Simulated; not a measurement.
Geometry relaxation, with input and output: Ti4O2F (part 1 of 2)

Ti4O2F (slab, 7 atoms in the cell), computed with DFT PBE, scalar-relativistic, plane waves, PAW, PAW set soft_1, no spin polarisation.

The structure derives from an entry of the Crystallography Open Database. The input holds or restrains some coordinates. Forces given for the steps count only the free coordinates. Figures and captions count atoms from 1; the log counts them from 0 in places.

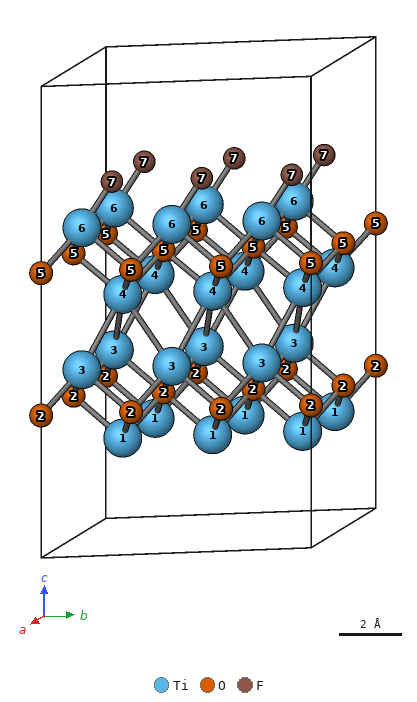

**Figure 1.** The starting structure (ball-and-stick view of the 2 × 3 repeat of the cell, with the vacuum cut short, seen slightly off an axis; atoms are numbered from 1 in the order of the input). An atom can appear more than once, as a periodic image.

The input
```yaml
crystal:
  lattice:
    - [2.9788563649, 0.0, 0.0]
    - [-1.4894281825, 2.5797652862, 0.0]
    - [0.0, 0.0, 22.8294033475]
  atoms:
    - { symbol: Ti, position: [0.3333333333, 0.6666666667, 0.1752126387] }
    - { symbol: O, position: [0.0, 0.0, 0.2312502664] }
    - { symbol: Ti, position: [0.6666666667, 0.3333333333, 0.2872878942] }
    - { symbol: Ti, position: [0.3333333333, 0.6666666667, 0.3868265946] }
    - { symbol: O, position: [0.0, 0.0, 0.4408221888] }
    - { symbol: Ti, position: [0.6666666667, 0.3333333333, 0.4962636638] }
    - { symbol: F, position: [0.6666666667, 0.6666666667, 0.5626493441] }
basis:
  ecutwfc: 420
kpoints:
  mp_grid: { grid: [9, 9, 1] }
hamiltonian:
  xc: pbe
  pseudopotentials: { kind: paw, paw: { folder: soft_1 } }
scf:
  occupations: { method: gaussian, width: 0.1 }
output:
  forces: true
  eigenvalues: true
relax:
  adjacent_minimum: "off"
  f_tol: 0.025
  max_steps: 16
  constraints: [{ sites: [0, 1, 2, 3, 4, 5] }, { sites: [6], fix: xy }]
efield:
  axis: 3
  dipole_correction: true
  ramp_width: 0.04
```

Run as:
```bash
dft run input.yaml --threads 2 --pin off --max-ram 6144MiB --backend cpu --events-out ev --progress --plain --runs-dir out
```

Log
```
Engine: dft, aarch64-unknown-linux-gnu
Pseudopotentials: kind: paw
Pseudopotential: Ti, paw, valence charge 12, recommended cutoff 420 eV (normal), [file]
Pseudopotential: O, paw, valence charge 6, recommended cutoff 420 eV (normal), [file]
Pseudopotential: F, paw, valence charge 7, recommended cutoff 420 eV (normal), [file]
Functional definition: PBE
  parameter kappa = 0.804
  parameter beta = 0.06672455060314922
  exchange = pbe_x(kappa = kappa, mu = beta*pi^2/3)
  correlation = pbe_c(beta = beta)
Crystal: 7 atoms, lattice volume = 175.438 Å³
Basis set: ecut = 420 eV, 3341 PW (Γ), exchange–correlation on 40×40×320 points (8 copies of the dense FFT grid, shifted against one another)
Bands: 41, of which v1, the nominal top of the filled ones, is band 34 counted from 1 (33 counted from 0)
Symmetry: 1 space group operations
Space group: P1 (ITA 1), of the structure as read, at distance tolerance 5.6e-5 Å
k-points: 41 of 81 (time reversal used)
Non-local potential: Ti, projectors of the file, l = 0: 3, l = 1: 2, l = 2: 3, l = 3: 1
Non-local potential: O, projectors of the file, l = 0: 2, l = 1: 2, l = 2: 1
Non-local potential: F, projectors of the file, l = 0: 2, l = 1: 2, l = 2: 1
PAW form: soft (Blöchl's): semilocal exchange-correlation on the pseudo side does not see the compensation charge
PAW one-centre angular grid: Ti, 590 points (default); XC on 64 Gauss nodes
PAW one-centre angular grid: O, 110 points (default); XC on 64 Gauss nodes
PAW one-centre angular grid: F, 110 points (default); XC on 64 Gauss nodes
Initial density: superposition of atomic densities (neutral atoms: chi_scale 0, normalization atom)
Initial wavefunctions: pseudopotential atomic-orbital guess
Functional: x = pbe(κ = 0.804, μ = 0.2195149727645171), c = pbe(β = 0.06672455060314922)
SCF iter   1: F=—  HF=-11951.062231 eV  |F-HF|=—  |Δ(HF+E_count)|=         —  Δρ=9.07e-2  dr2=4.70e1  ethr=3.10e-3  p=-0.000 e·Å  D=-3.10e-8 V/Å  ΔV_dip=0.00 eV  dr2_dipole=2.83e0  V_vac-E_F(+/−)=7.29/7.29 eV  ⟨swp⟩=7.9  Hψ=8145  notcnv=0
efield: sawtooth ramp at fractional position 0.8489 (placed from the atoms, in the widest stretch of the axis that holds none; the zero of the levels goes with the place), width 0.0400; the density the first Hamiltonian is built on has a dipole p = -0.000 e·Å; the dipole correction subtracts the counter field D = -3.10e-8 V/Å, which shifts the + side's vacuum level by +0.00 eV against the − side's; the planar-averaged density in the ramp window peaks in size at 1.3e-6 e/Å³
preconditioner: auto → LDOS  [metal: Δε(μ)=0.026 eV  Ē_g=7.139 eV  σ=0.100 eV  W_gap=0.15  n_scr=16 (ndim 8)  ℏωp=15.1 eV  f_vac=0.476  D(μ)=3.91/eV (n_scr^D=14)  β→1.0]
SCF iter   2: F=—  HF=-11950.701147 eV  |F-HF|=—  |Δ(HF+E_count)|=   3.61e-1  Δρ=1.21e-1  dr2=4.09e1  ethr=3.10e-3  p=-0.046 e·Å  D=-4.71e-2 V/Å  ΔV_dip=1.08 eV  dr2_dipole=3.19e0  V_vac-E_F(+/−)=5.11/4.03 eV  ⟨swp⟩=5.8  Hψ=5199  notcnv=0  defer=56
SCF iter   3: F=—  HF=-11946.683664 eV  |F-HF|=—  |Δ(HF+E_count)|=    4.02e0  Δρ=1.48e-2  dr2=3.45e0  ethr=3.10e-3  p=-0.049 e·Å  D=-5.04e-2 V/Å  ΔV_dip=1.15 eV  dr2_dipole=2.05e0  V_vac-E_F(+/−)=5.87/4.72 eV  ⟨swp⟩=5.4  Hψ=4750  notcnv=0  defer=81
SCF iter   4: F=—  HF=-11946.677781 eV  |F-HF|=—  |Δ(HF+E_count)|=   5.88e-3  Δρ=9.96e-3  dr2=1.10e0  ethr=3.10e-3  p=-0.034 e·Å  D=-3.53e-2 V/Å  ΔV_dip=0.81 eV  dr2_dipole=4.09e-1  V_vac-E_F(+/−)=5.86/5.05 eV  ⟨swp⟩=2.0  Hψ=2128  notcnv=0  defer=83
SCF iter   5: F=—  HF=-11946.648324 eV  |F-HF|=—  |Δ(HF+E_count)|=   2.95e-2  Δρ=4.45e-3  dr2=3.62e-1  ethr=1.64e-3  p=-0.031 e·Å  D=-3.15e-2 V/Å  ΔV_dip=0.72 eV  dr2_dipole=1.82e-1  V_vac-E_F(+/−)=5.65/4.93 eV  ⟨swp⟩=2.9  Hψ=1847  notcnv=0  defer=89
SCF iter   6: F=—  HF=-11946.647294 eV  |F-HF|=—  |Δ(HF+E_count)|=   1.03e-3  Δρ=1.58e-3  dr2=2.66e-2  ethr=5.40e-4  p=-0.032 e·Å  D=-3.31e-2 V/Å  ΔV_dip=0.76 eV  dr2_dipole=7.14e-3  V_vac-E_F(+/−)=5.71/4.95 eV  ⟨swp⟩=1.7  Hψ=1800  notcnv=0  defer=87
SCF iter   7: F=—  HF=-11946.647866 eV  |F-HF|=—  |Δ(HF+E_count)|=   5.72e-4  Δρ=7.58e-4  dr2=2.15e-3  ethr=3.97e-5  p=-0.034 e·Å  D=-3.54e-2 V/Å  ΔV_dip=0.81 eV  dr2_dipole=7.66e-4  V_vac-E_F(+/−)=5.67/4.86 eV  ⟨swp⟩=2.1  Hψ=2000  notcnv=0  defer=85
SCF iter   8: F=—  HF=-11946.648215 eV  |F-HF|=—  |Δ(HF+E_count)|=   3.49e-4  Δρ=5.63e-4  dr2=1.35e-3  ethr=3.21e-6  p=-0.041 e·Å  D=-4.20e-2 V/Å  ΔV_dip=0.96 eV  dr2_dipole=5.60e-4  V_vac-E_F(+/−)=5.71/4.75 eV  ⟨swp⟩=3.0  Hψ=2800  notcnv=0  defer=76
SCF iter   9: F=—  HF=-11946.648157 eV  |F-HF|=—  |Δ(HF+E_count)|=   5.82e-5  Δρ=1.72e-4  dr2=2.30e-4  ethr=2.02e-6  p=-0.041 e·Å  D=-4.25e-2 V/Å  ΔV_dip=0.97 eV  dr2_dipole=7.25e-5  V_vac-E_F(+/−)=5.69/4.72 eV  ⟨swp⟩=2.0  Hψ=1948  notcnv=0  defer=76
SCF iter  10: F=-11946.648155 eV  HF=-11946.648162 eV  |F-HF|=6.74e-6  |Δ(HF+E_count)|=   5.18e-6  Δρ=4.86e-5  dr2=7.48e-6  ethr=2.33e-8  p=-0.041 e·Å  D=-4.26e-2 V/Å  ΔV_dip=0.97 eV  dr2_dipole=3.35e-6  V_vac-E_F(+/−)=5.68/4.71 eV  ⟨swp⟩=16.5  Hψ=10461  notcnv=0
SCF 1 converged in 10 iterations: F = -11946.648155 eV  dr2 = 7.48e-6
  greatest PAW one-centre occupation: 0.999 electrons in one spin orbital (limit 2), on the Ti atom at site 2 (counted from 0), in its partial waves of l = 0
relax step   1: F+E_penalty+E_count = -11946.64815520 eV  Δ(F+E_penalty+E_count) = +0.000e0 eV  max|allowed force component| = 7.652e-1 eV/Å  Δτ_max = 0.0000 Å  (10 SCF iters, dr2 threshold 1.56e-5 eV, accepted)
Initial density: handed on by an earlier stage of this run
Initial wavefunctions: those handed on with the density
iter 1 solved again at ethr=1.92e-5 eV; its pass at ethr=3.10e-3 eV (dr2=1.28e-2 eV) is discarded
SCF iter   1: F=—  HF=-11946.662618 eV  |F-HF|=—  |Δ(HF+E_count)|=         —  Δρ=1.26e-3  dr2=1.31e-2  ethr=1.92e-5  p=-0.041 e·Å  D=-4.26e-2 V/Å  ΔV_dip=0.97 eV  dr2_dipole=9.21e-3  V_vac-E_F(+/−)=5.69/4.71 eV  ⟨swp⟩=2.0  Hψ=4428  notcnv=0  defer=20
efield: sawtooth ramp at fractional position 0.8489 (handed on by an earlier solve), width 0.0400; the density the first Hamiltonian is built on has a dipole p = -0.041 e·Å; the dipole correction subtracts the counter field D = -4.26e-2 V/Å, which shifts the + side's vacuum level by +0.97 eV against the − side's; the planar-averaged density in the ramp window peaks in size at 4.2e-6 e/Å³
preconditioner: auto → LDOS  [metal: Δε(μ)=0.009 eV  Ē_g=7.800 eV  σ=0.100 eV  W_gap=0.05  n_scr=16 (ndim 8)  ℏωp=16.1 eV  f_vac=0.486  D(μ)=7.94/eV (n_scr^D=86)  β→1.0]
SCF iter   2: F=—  HF=-11946.660755 eV  |F-HF|=—  |Δ(HF+E_count)|=   1.86e-3  Δρ=7.55e-4  dr2=6.98e-4  ethr=1.92e-5  p=-0.053 e·Å  D=-5.47e-2 V/Å  ΔV_dip=1.25 eV  dr2_dipole=1.68e-5  V_vac-E_F(+/−)=5.96/4.71 eV  ⟨swp⟩=2.8  Hψ=2286  notcnv=0  defer=20
SCF iter   3: F=—  HF=-11946.660661 eV  |F-HF|=—  |Δ(HF+E_count)|=   9.43e-5  Δρ=2.80e-4  dr2=2.18e-4  ethr=1.04e-6  p=-0.050 e·Å  D=-5.18e-2 V/Å  ΔV_dip=1.18 eV  dr2_dipole=2.58e-5  V_vac-E_F(+/−)=5.89/4.71 eV  ⟨swp⟩=3.0  Hψ=2644  notcnv=0  defer=20
SCF iter   4: F=—  HF=-11946.660648 eV  |F-HF|=—  |Δ(HF+E_count)|=   1.31e-5  Δρ=9.38e-5  dr2=6.12e-5  ethr=3.25e-7  p=-0.051 e·Å  D=-5.28e-2 V/Å  ΔV_dip=1.21 eV  dr2_dipole=1.68e-5  V_vac-E_F(+/−)=5.91/4.71 eV  ⟨swp⟩=2.2  Hψ=2223  notcnv=0  defer=20
SCF iter   5: F=-11946.660650 eV  HF=-11946.660655 eV  |F-HF|=5.08e-6  |Δ(HF+E_count)|=   7.69e-6  Δρ=5.86e-5  dr2=7.51e-6  ethr=5.46e-8  p=-0.051 e·Å  D=-5.28e-2 V/Å  ΔV_dip=1.21 eV  dr2_dipole=2.00e-6  V_vac-E_F(+/−)=5.91/4.71 eV  ⟨swp⟩=12.3  Hψ=7869  notcnv=0
SCF 2 converged in 5 iterations: F = -11946.660650 eV  dr2 = 7.51e-6
relax step   2: F+E_penalty+E_count = -11946.66065020 eV  Δ(F+E_penalty+E_count) = -1.249e-2 eV  max|allowed force component| = 2.458e-1 eV/Å  Δτ_max = 0.0249 Å  (5 SCF iters, dr2 threshold 3.66e-5 eV, accepted)
SCF iter   1: F=—  HF=-11946.662632 eV  |F-HF|=—  |Δ(HF+E_count)|=         —  Δρ=6.06e-4  dr2=2.78e-3  ethr=4.67e-5  p=-0.051 e·Å  D=-5.28e-2 V/Å  ΔV_dip=1.21 eV  dr2_dipole=1.94e-3  V_vac-E_F(+/−)=5.91/4.71 eV  ⟨swp⟩=2.0  Hψ=2440  notcnv=0
efield: sawtooth ramp at fractional position 0.8489 (handed on by an earlier solve), width 0.0400; the density the first Hamiltonian is built on has a dipole p = -0.051 e·Å; the dipole correction subtracts the counter field D = -5.28e-2 V/Å, which shifts the + side's vacuum level by +1.21 eV against the − side's; the planar-averaged density in the ramp window peaks in size at 4.2e-6 e/Å³
preconditioner: auto → LDOS  [metal: Δε(μ)=0.003 eV  Ē_g=7.777 eV  σ=0.100 eV  W_gap=0.02  n_scr=16 (ndim 8)  ℏωp=16.1 eV  f_vac=0.486  D(μ)=7.94/eV (n_scr^D=86)  β→1.0]
SCF iter   2: F=—  HF=-11946.662203 eV  |F-HF|=—  |Δ(HF+E_count)|=   4.29e-4  Δρ=4.58e-4  dr2=2.43e-4  ethr=4.15e-6  p=-0.057 e·Å  D=-5.91e-2 V/Å  ΔV_dip=1.35 eV  dr2_dipole=1.21e-5  V_vac-E_F(+/−)=6.06/4.71 eV  ⟨swp⟩=2.8  Hψ=2688  notcnv=0
SCF iter   3: F=—  HF=-11946.662165 eV  |F-HF|=—  |Δ(HF+E_count)|=   3.88e-5  Δρ=1.58e-4  dr2=4.64e-5  ethr=3.63e-7  p=-0.056 e·Å  D=-5.73e-2 V/Å  ΔV_dip=1.31 eV  dr2_dipole=3.51e-6  V_vac-E_F(+/−)=6.01/4.71 eV  ⟨swp⟩=3.0  Hψ=2563  notcnv=0
SCF iter   4: F=—  HF=-11946.662168 eV  |F-HF|=—  |Δ(HF+E_count)|=   3.48e-6  Δρ=4.71e-5  dr2=1.51e-5  ethr=6.92e-8  p=-0.056 e·Å  D=-5.78e-2 V/Å  ΔV_dip=1.32 eV  dr2_dipole=4.15e-6  V_vac-E_F(+/−)=6.03/4.71 eV  ⟨swp⟩=3.0  Hψ=2371  notcnv=0
SCF iter   5: F=-11946.662170 eV  HF=-11946.662171 eV  |F-HF|=1.18e-6  |Δ(HF+E_count)|=   3.21e-6  Δρ=2.03e-5  dr2=1.89e-6  ethr=5.63e-9  p=-0.056 e·Å  D=-5.78e-2 V/Å  ΔV_dip=1.32 eV  dr2_dipole=7.15e-7  V_vac-E_F(+/−)=6.03/4.71 eV  ⟨swp⟩=10.8  Hψ=8061  notcnv=0
SCF 3 converged in 5 iterations: F = -11946.662170 eV  dr2 = 1.89e-6
relax step   3: F+E_penalty+E_count = -11946.66217022 eV  Δ(F+E_penalty+E_count) = -1.520e-3 eV  max|allowed force component| = 5.383e-3 eV/Å  Δτ_max = 0.0122 Å  (5 SCF iters, dr2 threshold 3.78e-6 eV, accepted)
iter 1 solved again at ethr=3.33e-9 eV; its pass at ethr=3.10e-3 eV (dr2=2.23e-6 eV) is discarded
SCF iter   1: F=—  HF=-11946.662176 eV  |F-HF|=—  |Δ(HF+E_count)|=         —  Δρ=2.06e-5  dr2=2.23e-6  ethr=3.33e-9  p=-0.056 e·Å  D=-5.78e-2 V/Å  ΔV_dip=1.32 eV  dr2_dipole=8.97e-7  V_vac-E_F(+/−)=6.03/4.71 eV  ⟨swp⟩=1.0  Hψ=4346  notcnv=0
efield: sawtooth ramp at fractional position 0.8489 (handed on by an earlier solve), width 0.0400; the density the first Hamiltonian is built on has a dipole p = -0.056 e·Å; the dipole correction subtracts the counter field D = -5.78e-2 V/Å, which shifts the + side's vacuum level by +1.32 eV against the − side's; the planar-averaged density in the ramp window peaks in size at 4.3e-6 e/Å³
preconditioner: auto → LDOS  [metal: Δε(μ)=0.005 eV  Ē_g=7.768 eV  σ=0.100 eV  W_gap=0.03  n_scr=16 (ndim 8)  ℏωp=16.1 eV  f_vac=0.486  D(μ)=7.94/eV (n_scr^D=86)  β→1.0]
SCF iter   2: F=—  HF=-11946.662172 eV  |F-HF|=—  |Δ(HF+E_count)|=   3.08e-6  Δρ=1.48e-5  dr2=6.29e-7  ethr=3.33e-9  p=-0.056 e·Å  D=-5.78e-2 V/Å  ΔV_dip=1.32 eV  dr2_dipole=1.53e-7  V_vac-E_F(+/−)=6.03/4.71 eV  ⟨swp⟩=2.0  Hψ=2097  notcnv=0
SCF iter   3: F=—  HF=-11946.662172 eV  |F-HF|=—  |Δ(HF+E_count)|=   1.03e-8  Δρ=9.41e-6  dr2=1.12e-7  ethr=9.39e-10  p=-0.056 e·Å  D=-5.78e-2 V/Å  ΔV_dip=1.32 eV  dr2_dipole=1.86e-8  V_vac-E_F(+/−)=6.03/4.71 eV  ⟨swp⟩=2.0  Hψ=2170  notcnv=0
SCF iter   4: F=-11946.662173 eV  HF=-11946.662173 eV  |F-HF|=1.11e-8  |Δ(HF+E_count)|=   5.63e-8  Δρ=6.60e-7  dr2=2.53e-9  ethr=1.49e-10  p=-0.056 e·Å  D=-5.78e-2 V/Å  ΔV_dip=1.32 eV  dr2_dipole=3.42e-10  V_vac-E_F(+/−)=6.03/4.71 eV  ⟨swp⟩=6.1  Hψ=6146  notcnv=0
SCF 4 converged in 4 iterations: F = -11946.662173 eV  dr2 = 2.53e-9
relax step   4: F+E_penalty+E_count = -11946.66217252 eV  Δ(F+E_penalty+E_count) = -2.304e-6 eV  max|allowed force component| = 5.229e-3 eV/Å  Δτ_max = 0.0000 Å  (4 SCF iters, accepted)
```

Cost: a run of the PBE relaxation behind this (7 atoms in its input) took 44 s of wall time on 2 threads of Intel Xeon 6975P-C (Granite Rapids), with a peak memory of 0.59 GiB. The host was shared, and the program was a development build.
